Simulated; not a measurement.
# A sum rule for BP

BP in the cubic space group F4̄3m; a = 4.538 Å. The response was computed with PBE, for independent particles, on a mesh of 12 × 12 × 12 k-points with the bands interpolated in between, with Gaussian lines of 0.17 eV full width.

By the Kramers–Kronig relation, ε₂ at all energies fixes ε₁ at zero, which with the ions held still is ε∞.

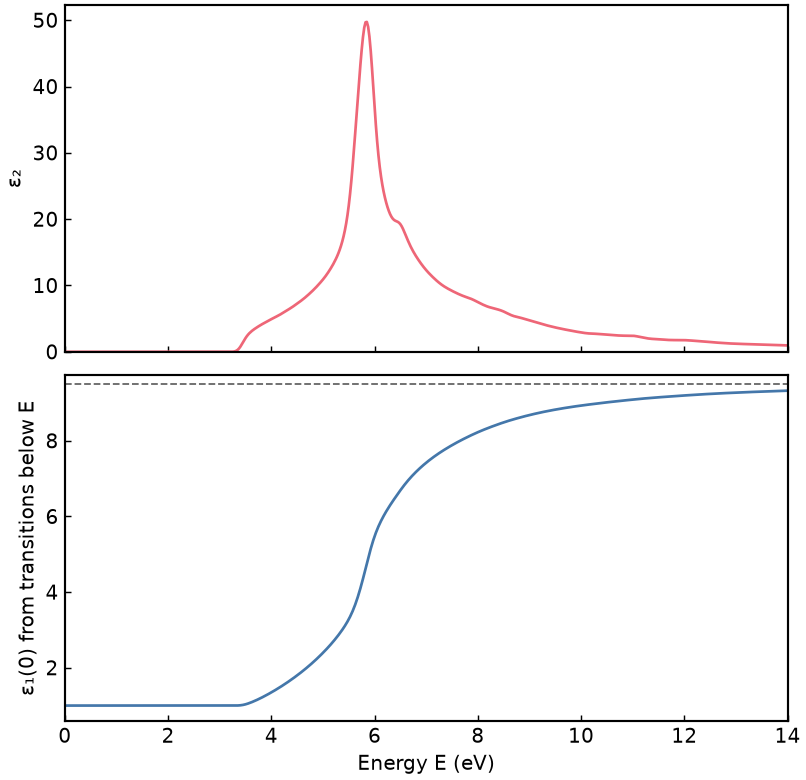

The lower curve adds up the transitions by ε₁(0) = 1 + (2/π) ∫ ε₂(E)/E dE, from zero to the energy on the axis. The dashed line marks where the run's own curve of ε₁ starts, 9.49. Half of what exceeds 1 is reached at 5.9 eV; transitions above 8 eV add 1.27. The integral ends at 9.32, so a small part comes from transitions beyond the plot. Weighted with E instead of 1/E, the same integral counts electrons: up to 14 eV it comes to 6.0 electrons for each BP.

Local fields, left out here, as a rule lower ε∞. The attraction between electron and hole is left out; it would move strength to lower energies. Since PBE tends to underestimate gaps, a measured ε∞ is probably lower.

Cost of the run (SCF, optical response and bands, PBE, BP, 2 atoms, k-mesh 8×8×8, cutoff 420 eV, dense mesh 12×12×12): 2.9 s of wall time on 4 threads of Intel Xeon Platinum 8375C at 2.90GHz (Ice Lake), shared host.
